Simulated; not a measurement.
# NaH: electronic free energy of the static lattice less the lowest against volume, fitted and tested on a withheld row

System: NaH, 1 Na and 1 H in the cell, space group Fm-3m. From the study “NaH: band edges against volume”.

Method: DFT PBEsol, scalar-relativistic, plane waves, PAW. Settings shared by all rows: cutoff 420 eV, 8×8×8 k-mesh, Gaussian occupations, smearing width 0.01 eV. A parabola through the 4 points from -1.2 to 1.7 GPa with the conduction minimum at L gives a gap of 3.61 eV and a slope of 66 meV/GPa at zero pressure. Semilocal functionals usually give gaps that are too small, and light masses that are too light along with them.

Each row is one run; the cell is scaled evenly and the fractional positions agree within 0.0002.

Computed values, one withheld (times on 4 threads of Arm Neoverse V1, shared host):

```csv
volume (Å³/atom),electronic free energy of the static lattice less the lowest (meV/atom),time
11.687,29.12,0.81 s
12.375,11.33,0.82 s
12.925,3.25,0.8 s
13.337,?,0.81 s
14.162,0.00,0.71 s
14.575,2.49,0.72 s
```

Q: Choose a law, fit it, and give the withheld electronic free energy of the static lattice less the lowest (volume = 13.337 Å³/atom).

**Law.** Energy against volume follows the Birch–Murnaghan form, which is a polynomial in the Eulerian strain: second order (which fixes B′ at 4), a parabola in t = (V/13.337)^(−2/3) − 1. In symbols, E = c0 + c1 t + c2 t², with electronic free energy of the static lattice less the lowest in meV/atom.

**Fit.** Least squares on 5 rows gives c0 = 0.15892, c1 = 96.2963 and c2 = 2374.09.

```csv
volume (Å³/atom),t,computed,fit,computed − fit
11.687,0.092035,29.12,29.131,-0.011
12.375,0.051176,11.33,11.305,0.025
12.925,0.021139,3.25,3.256,-0.006
14.162,-0.039223,0.00,0.034,-0.034
14.575,-0.05746,2.49,2.464,0.026
```

The slope vanishes at t = -0.02028, so the minimum lies at V = 13.337 × (1 + t)^(−3/2) = 13.75 Å³/atom. There B = V d²E/dV² = (4/9)(1 + t)² (d²E/dt²) / V = 23.6 GPa.

**Prediction.** At volume = 13.337 Å³/atom, t = 0, so the law predicts 0.159 meV/atom. The computed value is 0.11 meV/atom, 0.049 below the prediction. The row lies between fitted rows, so this is an interpolation. The miss is 2.1 times the rms residual of the fit, 0.023.

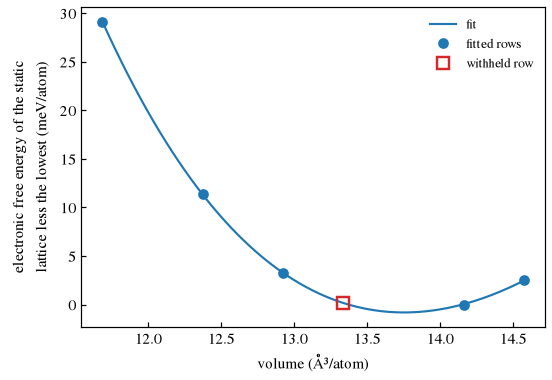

The rows, the fitted law and the withheld row.

[Launcher and loader lines and one remark on files are left out of these logs.]

[Logs are printed without paths, hosts, clocks, repeated set-up lines and the standing remarks that a program may print on its own settings, such as how far it seeks lower states.]

[Hosts, paths, dates, database ids (printed as entryN), source tags and the programs' standing remarks are cut or masked in the printed files.]
